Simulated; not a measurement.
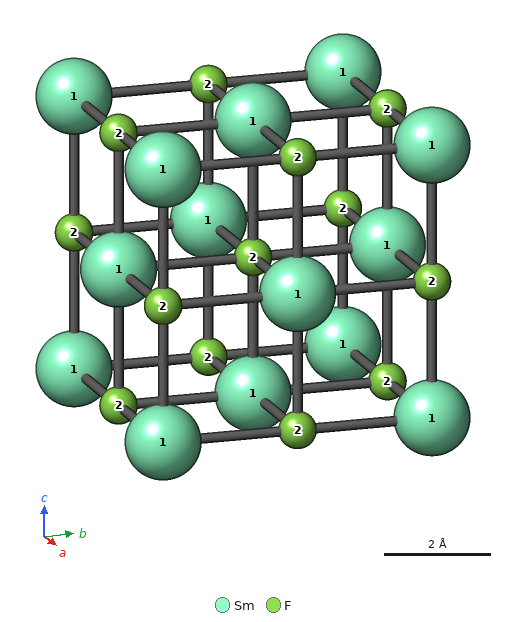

Figure 1. The starting structure (ball-and-stick view of the cell 4 times as large as that of the calculation, set on its symmetry axes, seen slightly off an axis; atoms are numbered from 1 in the order of the input). An atom can appear more than once, as a periodic image. Near neighbours in the periodic cell (some may lie outside the picture): Sm has 6 F at 2.70 Å; F has 6 Sm at 2.70 Å.

# Geometry relaxation, with input and output: SmF (part 1 of 2)

- system: SmF (2 atoms in the cell)
- method: DFT PBE, scalar-relativistic, plane waves, PAW; 4f electrons in the core of a trivalent norm-conserving potential, no spin polarisation

The structure was made by a generator, so it may or may not be a known phase. Figures and captions count atoms from 1; the log counts them from 0 in places.

Output
```
Sm: read from a norm-conserving record beside PAW files; such a site has no one-centre terms, and under a hybrid no exact exchange with its core (scaled_semilocal), whatever hamiltonian.pseudopotentials.frozen_core_exchange says
Engine: dft, aarch64-unknown-linux-gnu
Pseudopotentials: kind: paw
Pseudopotential: Sm, nc, valence charge 11, recommended cutoff 680.284656 eV (normal), [file]
Pseudopotential: F, paw, valence charge 7, recommended cutoff 420 eV (normal), F.paw
Functional definition: PBE
  parameter kappa = 0.804
  parameter beta = 0.06672455060314922
  exchange = pbe_x(kappa = kappa, mu = beta*pi^2/3)
  correlation = pbe_c(beta = beta)
Crystal: 2 atoms, lattice volume = 39.205 Å³
Basis set: ecut = 690 eV, 1639 PW (Γ), exchange–correlation on 72×72×72 points (8 copies of the dense FFT grid, shifted against one another)
Bands: 13, of which v1, the nominal top of the filled ones, is band 9 counted from 1 (8 counted from 0)
Symmetry: 48 space group operations
Space group: Fm-3m (ITA 225), of the structure as read, at distance tolerance 3.4e-5 Å
k-points: 195 of 5832
Non-local potential: Sm, projectors of the file, l = 0: 2, l = 1: 2, l = 2: 2, l = 3: 1
Non-local potential: F, projectors of the file, l = 0: 2, l = 1: 2, l = 2: 1
PAW form: soft (Blöchl's): semilocal exchange-correlation on the pseudo side does not see the compensation charge
PAW one-centre angular grid: F, 110 points (default); XC on 64 Gauss nodes
Initial density: superposition of atomic densities (chi_scale 0.1, normalization cell, long waves kept (reshape's long-wave potential 0.00 eV rms))
Initial wavefunctions: pseudopotential atomic-orbital guess
Functional: x = pbe(κ = 0.804, μ = 0.2195149727645171), c = pbe(β = 0.06672455060314922)
SCF iter   1: F=—  HF=-1906.801980 eV  |F-HF|=—  |Δ(HF+E_count)|=         —  Δρ=3.32e-1  dr2=4.28e1  ethr=3.10e-3  ⟨swp⟩=6.7  Hψ=15751  notcnv=0
preconditioner: auto → Kerker (q_TF=auto, 2.396 Å⁻¹)  [metal: Δε(μ)=0.011 eV  Ē_g=4.763 eV  σ=0.100 eV  W_gap=0.06  n_scr=14 (ndim 8)  ℏωp=16.8 eV  f_vac=0.000  D(μ)=1.53/eV (n_scr^D=14)]
SCF iter   2: F=—  HF=-1901.441570 eV  |F-HF|=—  |Δ(HF+E_count)|=    5.36e0  Δρ=1.25e-1  dr2=7.19e0  ethr=3.10e-3  ⟨swp⟩=3.3  Hψ=7547  notcnv=0  defer=12
SCF iter   3: F=—  HF=-1900.150900 eV  |F-HF|=—  |Δ(HF+E_count)|=    1.29e0  Δρ=2.86e-2  dr2=6.06e-1  ethr=3.10e-3  ⟨swp⟩=3.4  Hψ=6804  notcnv=0  defer=12
SCF iter   4: F=—  HF=-1900.009468 eV  |F-HF|=—  |Δ(HF+E_count)|=   1.41e-1  Δρ=1.54e-2  dr2=1.31e-1  ethr=3.10e-3  ⟨swp⟩=3.7  Hψ=6160  notcnv=0
SCF iter   5: F=—  HF=-1899.966445 eV  |F-HF|=—  |Δ(HF+E_count)|=   4.30e-2  Δρ=4.60e-3  dr2=8.14e-3  ethr=7.27e-4  ⟨swp⟩=2.5  Hψ=5179  notcnv=0
SCF iter   6: F=—  HF=-1899.964664 eV  |F-HF|=—  |Δ(HF+E_count)|=   1.78e-3  Δρ=9.91e-4  dr2=5.11e-4  ethr=4.52e-5  ⟨swp⟩=2.3  Hψ=4059  notcnv=0
SCF iter   7: F=—  HF=-1899.964538 eV  |F-HF|=—  |Δ(HF+E_count)|=   1.26e-4  Δρ=1.82e-4  dr2=1.83e-5  ethr=2.84e-6  ⟨swp⟩=2.3  Hψ=3884  notcnv=0
SCF iter   8: F=—  HF=-1899.964532 eV  |F-HF|=—  |Δ(HF+E_count)|=   5.60e-6  Δρ=1.67e-5  dr2=1.39e-7  ethr=1.02e-7  ⟨swp⟩=2.2  Hψ=3759  notcnv=0
SCF iter   9: F=-1899.964532 eV  HF=-1899.964532 eV  |F-HF|=3.63e-10  |Δ(HF+E_count)|=   1.36e-8  Δρ=2.60e-6  dr2=2.32e-9  ethr=5.56e-10  ⟨swp⟩=7.7  Hψ=15418  notcnv=0
SCF 1 converged in 9 iterations: F = -1899.964532 eV  dr2 = 2.32e-9
  greatest PAW one-centre occupation: 0.931 electrons in one spin orbital (limit 2), on the F atom at site 1 (counted from 0), in its partial waves of l = 0
relax step   1: F+E_penalty+E_count = -1899.96453213 eV  Δ(F+E_penalty+E_count) = +0.000e0 eV  max|allowed force component| = 2.360e-29 eV/Å  Δτ_max = 0.0000 Å  P = -4.543 GPa  Ω = 39.205 Å³  (9 SCF iters, dr2 threshold 1.00e-7 eV, accepted)
Crystal: 2 atoms, lattice volume = 33.719 Å³
Basis set: ecut = 690 eV, 1411 PW (Γ), exchange–correlation on 72×72×72 points (8 copies of the dense FFT grid, shifted against one another)
Initial density: handed on by an earlier stage of this run
Initial wavefunctions: those handed on with the density
iter 1 solved again at ethr=1.33e-3 eV; its pass at ethr=3.10e-3 eV (dr2=2.39e-1 eV) is discarded
SCF iter   1: F=—  HF=-1900.066580 eV  |F-HF|=—  |Δ(HF+E_count)|=         —  Δρ=2.47e-2  dr2=2.38e-1  ethr=1.33e-3  ⟨swp⟩=1.2  Hψ=20525  notcnv=0
preconditioner: auto → Kerker (q_TF=auto, 2.457 Å⁻¹)  [metal: Δε(μ)=0.031 eV  Ē_g=15.277 eV  σ=0.100 eV  W_gap=0.17  n_scr=14 (ndim 8)  ℏωp=23.9 eV  f_vac=0.000  D(μ)=1.58/eV (n_scr^D=14)]
SCF iter   2: F=—  HF=-1900.008947 eV  |F-HF|=—  |Δ(HF+E_count)|=   5.76e-2  Δρ=1.08e-2  dr2=2.46e-2  ethr=1.32e-3  ⟨swp⟩=2.1  Hψ=4137  notcnv=0
SCF iter   3: F=—  HF=-1900.002849 eV  |F-HF|=—  |Δ(HF+E_count)|=   6.10e-3  Δρ=5.54e-3  dr2=1.10e-2  ethr=1.37e-4  ⟨swp⟩=1.6  Hψ=4364  notcnv=0
SCF iter   4: F=—  HF=-1899.998982 eV  |F-HF|=—  |Δ(HF+E_count)|=   3.87e-3  Δρ=1.03e-3  dr2=1.58e-4  ethr=6.12e-5  ⟨swp⟩=2.4  Hψ=3808  notcnv=0
SCF iter   5: F=—  HF=-1899.999073 eV  |F-HF|=—  |Δ(HF+E_count)|=   9.11e-5  Δρ=3.85e-4  dr2=3.21e-5  ethr=8.77e-7  ⟨swp⟩=2.3  Hψ=4284  notcnv=0
SCF iter   6: F=—  HF=-1899.999066 eV  |F-HF|=—  |Δ(HF+E_count)|=   6.79e-6  Δρ=6.43e-5  dr2=1.10e-6  ethr=1.78e-7  ⟨swp⟩=2.0  Hψ=3291  notcnv=0
SCF iter   7: F=-1899.999066 eV  HF=-1899.999066 eV  |F-HF|=2.10e-9  |Δ(HF+E_count)|=   1.84e-7  Δρ=7.29e-6  dr2=1.53e-8  ethr=1.11e-9  ⟨swp⟩=6.9  Hψ=13754  notcnv=0
SCF 2 converged in 7 iterations: F = -1899.999066 eV  dr2 = 1.53e-8
  greatest PAW one-centre occupation: 0.930 electrons in one spin orbital (limit 2), on the F atom at site 1 (counted from 0), in its partial waves of l = 0
relax step   2: F+E_penalty+E_count = -1899.99906593 eV  Δ(F+E_penalty+E_count) = -3.453e-2 eV  max|allowed force component| = 5.522e-30 eV/Å  Δτ_max = 0.0000 Å  P = +3.611 GPa  Ω = 33.719 Å³  energy of the carried Pulay correction = +1.628e-4 eV  (7 SCF iters, dr2 threshold 2.00e-7 eV, accepted)
Crystal: 2 atoms, lattice volume = 35.946 Å³
Basis set: ecut = 690 eV, 1459 PW (Γ), exchange–correlation on 72×72×72 points (8 copies of the dense FFT grid, shifted against one another)
iter 1 solved again at ethr=2.38e-4 eV; its pass at ethr=3.10e-3 eV (dr2=4.28e-2 eV) is discarded
SCF iter   1: F=—  HF=-1900.032048 eV  |F-HF|=—  |Δ(HF+E_count)|=         —  Δρ=9.95e-3  dr2=4.31e-2  ethr=2.38e-4  ⟨swp⟩=1.7  Hψ=19882  notcnv=0
preconditioner: auto → Kerker (q_TF=auto, 2.431 Å⁻¹)  [metal: Δε(μ)=0.023 eV  Ē_g=15.268 eV  σ=0.100 eV  W_gap=0.13  n_scr=14 (ndim 8)  ℏωp=23.2 eV  f_vac=0.000  D(μ)=1.48/eV (n_scr^D=14)]
SCF iter   2: F=—  HF=-1900.021274 eV  |F-HF|=—  |Δ(HF+E_count)|=   1.08e-2  Δρ=4.58e-3  dr2=5.26e-3  ethr=2.38e-4  ⟨swp⟩=2.0  Hψ=4104  notcnv=0
SCF iter   3: F=—  HF=-1900.019911 eV  |F-HF|=—  |Δ(HF+E_count)|=   1.36e-3  Δρ=2.27e-3  dr2=2.31e-3  ethr=2.92e-5  ⟨swp⟩=1.5  Hψ=3870  notcnv=0
SCF iter   4: F=—  HF=-1900.019131 eV  |F-HF|=—  |Δ(HF+E_count)|=   7.80e-4  Δρ=3.85e-4  dr2=2.39e-5  ethr=1.28e-5  ⟨swp⟩=2.5  Hψ=3838  notcnv=0
SCF iter   5: F=—  HF=-1900.019146 eV  |F-HF|=—  |Δ(HF+E_count)|=   1.51e-5  Δρ=4.02e-5  dr2=4.90e-7  ethr=1.33e-7  ⟨swp⟩=2.6  Hψ=4655  notcnv=0
SCF iter   6: F=-1900.019147 eV  HF=-1900.019147 eV  |F-HF|=3.69e-10  |Δ(HF+E_count)|=   1.51e-7  Δρ=1.11e-5  dr2=5.01e-8  ethr=1.11e-9  ⟨swp⟩=7.0  Hψ=13575  notcnv=0
SCF 3 converged in 6 iterations: F = -1900.019147 eV  dr2 = 5.01e-8
relax step   3: F+E_penalty+E_count = -1900.01914655 eV  Δ(F+E_penalty+E_count) = -2.008e-2 eV  max|allowed force component| = 9.795e-30 eV/Å  Δτ_max = 0.0000 Å  P = -0.498 GPa  Ω = 35.946 Å³  energy of the carried Pulay correction = +9.381e-5 eV  (6 SCF iters, dr2 threshold 2.00e-7 eV, accepted)
Crystal: 2 atoms, lattice volume = 35.661 Å³
iter 1 solved again at ethr=3.69e-6 eV; its pass at ethr=3.10e-3 eV (dr2=6.65e-4 eV) is discarded
SCF iter   1: F=—  HF=-1900.019840 eV  |F-HF|=—  |Δ(HF+E_count)|=         —  Δρ=1.27e-3  dr2=6.92e-4  ethr=3.69e-6  ⟨swp⟩=2.0  Hψ=18502  notcnv=0
preconditioner: auto → Kerker (q_TF=auto, 2.434 Å⁻¹)  [metal: Δε(μ)=0.024 eV  Ē_g=15.212 eV  σ=0.100 eV  W_gap=0.13  n_scr=14 (ndim 8)  ℏωp=23.3 eV  f_vac=0.000  D(μ)=1.53/eV (n_scr^D=14)]
SCF iter   2: F=—  HF=-1900.019668 eV  |F-HF|=—  |Δ(HF+E_count)|=   1.72e-4  Δρ=5.62e-4  dr2=7.90e-5  ethr=3.69e-6  ⟨swp⟩=2.0  Hψ=3149  notcnv=0
SCF iter   3: F=—  HF=-1900.019647 eV  |F-HF|=—  |Δ(HF+E_count)|=   2.06e-5  Δρ=2.93e-4  dr2=3.38e-5  ethr=4.39e-7  ⟨swp⟩=1.9  Hψ=3159  notcnv=0
SCF iter   4: F=—  HF=-1900.019636 eV  |F-HF|=—  |Δ(HF+E_count)|=   1.15e-5  Δρ=6.07e-5  dr2=4.95e-7  ethr=1.88e-7  ⟨swp⟩=2.5  Hψ=3853  notcnv=0
SCF iter   5: F=-1900.019636 eV  HF=-1900.019636 eV  |F-HF|=1.04e-7  |Δ(HF+E_count)|=   2.78e-7  Δρ=2.58e-5  dr2=1.30e-7  ethr=1.11e-9  ⟨swp⟩=6.7  Hψ=13480  notcnv=0
SCF 4 converged in 5 iterations: F = -1900.019636 eV  dr2 = 1.30e-7
relax step   4: F+E_penalty+E_count = -1900.01963614 eV  Δ(F+E_penalty+E_count) = -4.896e-4 eV  max|allowed force component| = 1.259e-29 eV/Å  Δτ_max = 0.0000 Å  P = -0.039 GPa  Ω = 35.661 Å³  energy of the carried Pulay correction = +1.024e-4 eV  (5 SCF iters, dr2 threshold 2.00e-7 eV, accepted)
Basis set: ecut = 690 eV, 1459 PW (Γ), exchange–correlation on 64×64×64 points (8 copies of the dense FFT grid, shifted against one another)
Initial wavefunctions: pseudopotential atomic-orbital guess (no wavefunctions were taken with the density)
iter 1 solved again at ethr=4.14e-8 eV; its pass at ethr=3.10e-3 eV (dr2=7.44e-6 eV) is discarded
SCF iter   1: F=—  HF=-1900.019539 eV  |F-HF|=—  |Δ(HF+E_count)|=         —  Δρ=4.89e-5  dr2=1.76e-7  ethr=4.14e-8  ⟨swp⟩=4.2  Hψ=25311  notcnv=0
preconditioner: auto → Kerker (q_TF=auto, 2.434 Å⁻¹)  [metal: Δε(μ)=0.007 eV  Ē_g=15.215 eV  σ=0.100 eV  W_gap=0.04  n_scr=14 (ndim 8)  ℏωp=23.3 eV  f_vac=0.000  D(μ)=1.52/eV (n_scr^D=14)]
SCF iter   2: F=—  HF=-1900.019538 eV  |F-HF|=—  |Δ(HF+E_count)|=   1.97e-6  Δρ=2.26e-5  dr2=1.56e-8  ethr=9.77e-10  ⟨swp⟩=2.1  Hψ=3815  notcnv=0
SCF iter   3: F=—  HF=-1900.019538 eV  |F-HF|=—  |Δ(HF+E_count)|=   7.56e-8  Δρ=1.02e-5  dr2=4.71e-9  ethr=8.68e-11  ⟨swp⟩=2.2  Hψ=3921  notcnv=0
SCF iter   4: F=—  HF=-1900.019538 eV  |F-HF|=—  |Δ(HF+E_count)|=   1.82e-8  Δρ=7.88e-7  dr2=2.50e-10  ethr=2.62e-11  ⟨swp⟩=2.0  Hψ=4103  notcnv=0
SCF iter   5: F=-1900.019538 eV  HF=-1900.019538 eV  |F-HF|=1.36e-12  |Δ(HF+E_count)|=  1.91e-11  Δρ=1.38e-7  dr2=3.02e-12  ethr=1.00e-12  ⟨swp⟩=6.0  Hψ=15926  notcnv=0
SCF 5 converged in 5 iterations: F = -1900.019538 eV  dr2 = 3.02e-12
relax step   5: F+E_penalty+E_count = -1900.01953760 eV  Δ(F+E_penalty+E_count) = +9.854e-5 eV  max|allowed force component| = 1.067e-29 eV/Å  Δτ_max = 0.0000 Å  P = -0.035 GPa  Ω = 35.661 Å³  stress off target by 3.49e-2 GPa  SCF on the basis re-selected at this cell (its energy is not comparable with the rows above)  (5 SCF iters)
```

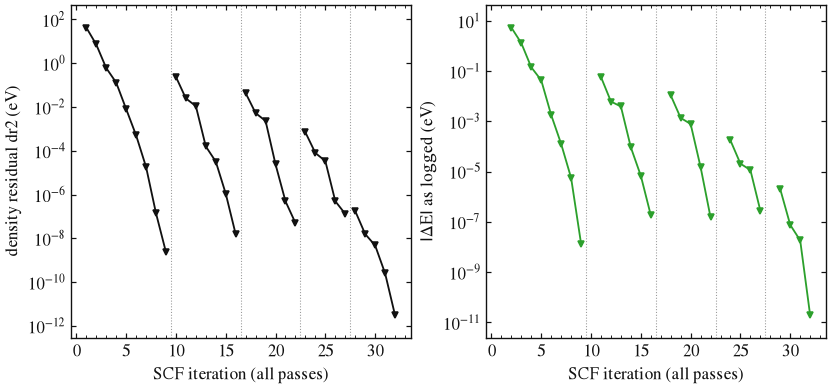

Figure 2. Convergence of the self-consistent field: density residual dr2 and size of the energy change against the SCF iteration. The dotted lines part the SCF passes of the relaxation: geometry steps, rejected trials and re-solves on a re-selected basis. The 5 passes take 5 to 9 iterations each, 32 in all.

Time and hardware: the PBE cell relaxation behind this (2 atoms in its input) needed 75 s of wall time on one thread of Arm Neoverse V1, with a peak memory of 0.47 GiB. Launch command: `dft run input.yaml --threads 1 --pin off --max-ram 2560MiB --backend cpu --events-out ev --progress --plain --runs-dir out`. The host was shared, and the program was a development build.
